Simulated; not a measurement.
# SrTiO₃: electron bands by LDA, PBEsol and r²SCAN

Tausonite (SrTiO₃), cubic, space group Pm3̄m (No. 221); a = 3.905 Å. The same cell and path were run with LDA, PBEsol and r²SCAN. Each set has its zero at its own valence-band top.

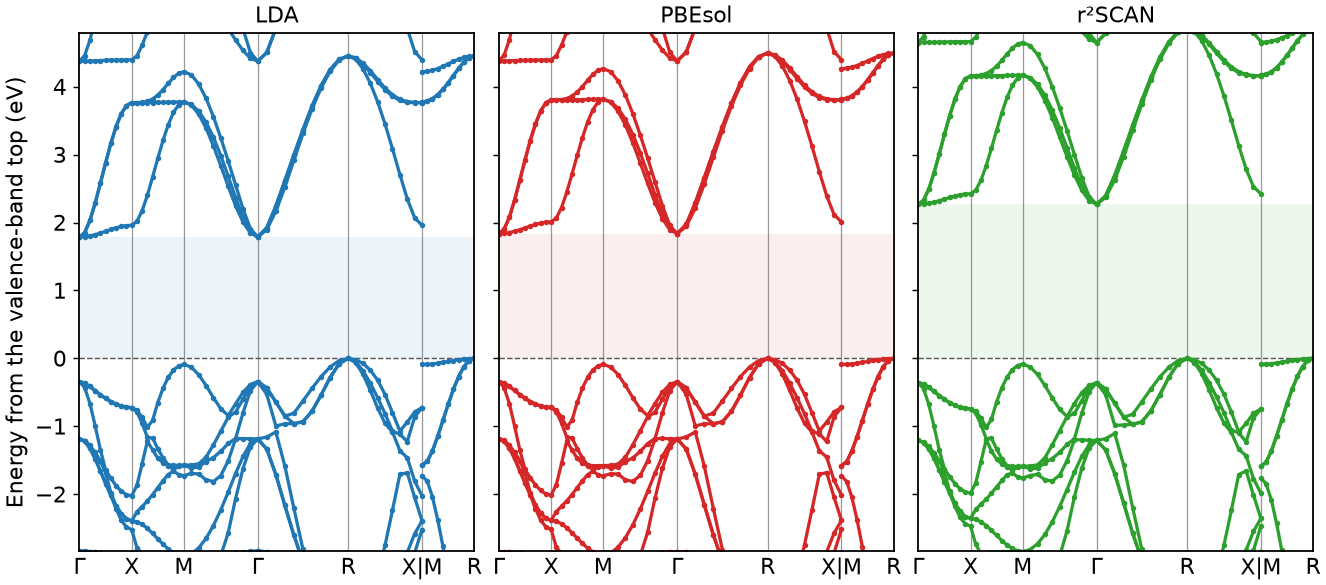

```
functional  gap on the path (eV)  smallest vertical gap (eV)  valence top  conduction bottom
       LDA                  1.79                        2.13            R                  Γ
    PBEsol                  1.84                        2.18            R                  Γ
    r²SCAN                  2.27                        2.63            R                  Γ
```

r²SCAN gives the widest gap on this path, 2.27 eV, and LDA the narrowest, 1.79 eV: 0.48 eV apart. Both band edges stay at the same points.

Unless a measurement is named, the values are calculated.

Run times and hardware (SCF, optical response and bands, SrTiO3, 5 atoms, k-mesh 6×6×6, dense mesh 8×8×8), all on 4 threads of AMD EPYC 9B45 (Zen 5), shared host:

| level | cutoff | wall time |
| --- | --- | --- |
| PBEsol | 420 eV | 6.8 s |
| LDA | 420 eV | 6.8 s |
| r2SCAN | 500 eV | 9.3 s |
